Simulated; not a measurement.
# Charge states of C_O in SiO₂

C on an O site (C_O) in SiO₂ (P3₁21), in a supercell of 72 atoms. The total energies were computed with r²SCAN. Formation energies are given with chemical potentials of the pure elements. For O that is the O-rich limit. Other conditions shift all charge states alike, by an amount that depends on the compounds of C too. Each straight piece belongs to one charge state, whose charge is the slope; dots mark the transition levels.

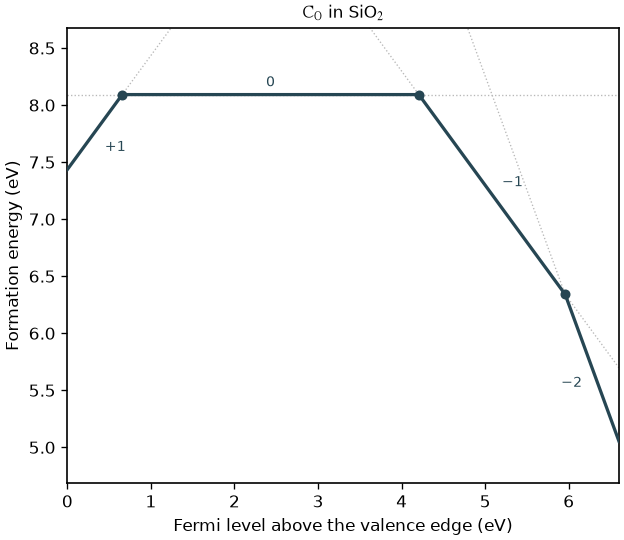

## Read from the plot

1. Which charge state is the lowest with the Fermi level 1.3 eV above the valence edge, and what does the defect cost there?
2. Where is the level ε(+1/0)?
3. Does it act as a donor or an acceptor when the Fermi level is in the middle of the gap?

## Answers

1. 0, at 8.09 eV.
2. 0.66 eV above the valence edge, which is 5.94 eV below the conduction edge.
3. Neither: it is neutral there.

Charge states from +1 to −2 were run. Charged states carry corrections for the periodic images and the potential's zero, of up to 1.54 eV. The gap is 6.60 eV in r²SCAN, as a rule still less than the measured one. C is taken from the pure element. If one of its compounds is more stable under these conditions, the defect costs more, by the same amount in every charge state.

Wall times in the study that this comes from, which may hold more runs than are used here, all on 4 threads of Arm Neoverse V1, shared host:

| run | level | formula | atoms | charge | k-mesh | cutoff | runs | wall time |
| --- | --- | --- | --- | --- | --- | --- | --- | --- |
| relaxation of atoms | r2SCAN | Si24CO47 | 72 | -2 | 1×1×1 | 500 eV | 1 | 3.3 min |
| relaxation of atoms | r2SCAN, spin-polarised | Si24CO47 | 72 | -1 | 1×1×1 | 500 eV | 1 | 5 min |
| relaxation of atoms | r2SCAN | Si24CO47 | 72 | 0 | 1×1×1 | 500 eV | 1 | 2.7 min |
| relaxation of atoms | r2SCAN, spin-polarised | Si24CO47 | 72 | 0 | 1×1×1 | 500 eV | 1 | 4.7 min |
| relaxation of atoms | r2SCAN, spin-polarised | Si24CO47 | 72 | +1 | 1×1×1 | 500 eV | 2 | 7.6 to 9.1 min each |
| relaxation of atoms and bands | r2SCAN | SiO2 | 9 | 0 | 2×2×2 | 500 eV | 1 | 77 s |
| SCF, from a saved state | r2SCAN | Si24CO47 | 72 | -2 | 2×2×2 | 500 eV | 1 | 1.8 min |
| SCF, from a saved state | r2SCAN | Si24CO47 | 72 | 0 | 2×2×2 | 500 eV | 5 | 1.7 to 1.8 min each |
| SCF and fields at the nuclei, from a saved state | r2SCAN, spin-polarised | Si24CO47 | 72 | -1 | 2×2×2 | 500 eV | 1 | 3.7 min |
| SCF and fields at the nuclei, from a saved state | r2SCAN, spin-polarised | Si24CO47 | 72 | 0 | 2×2×2 | 500 eV | 1 | 3.8 min |
| SCF and fields at the nuclei, from a saved state | r2SCAN, spin-polarised | Si24CO47 | 72 | +1 | 2×2×2 | 500 eV | 2 | 4 to 6.3 min each |
| SCF and bands | r2SCAN | SiO2 | 9 | 0 | 4×4×4 | 500 eV | 1 | 45 s |
| place-levels (post-processing) | r2SCAN | Si24CO47 | 72 | 0 | – | – | 1 | 0.67 s |

Each time is that of one step. Some steps read the files of earlier runs, which need not all be listed here.
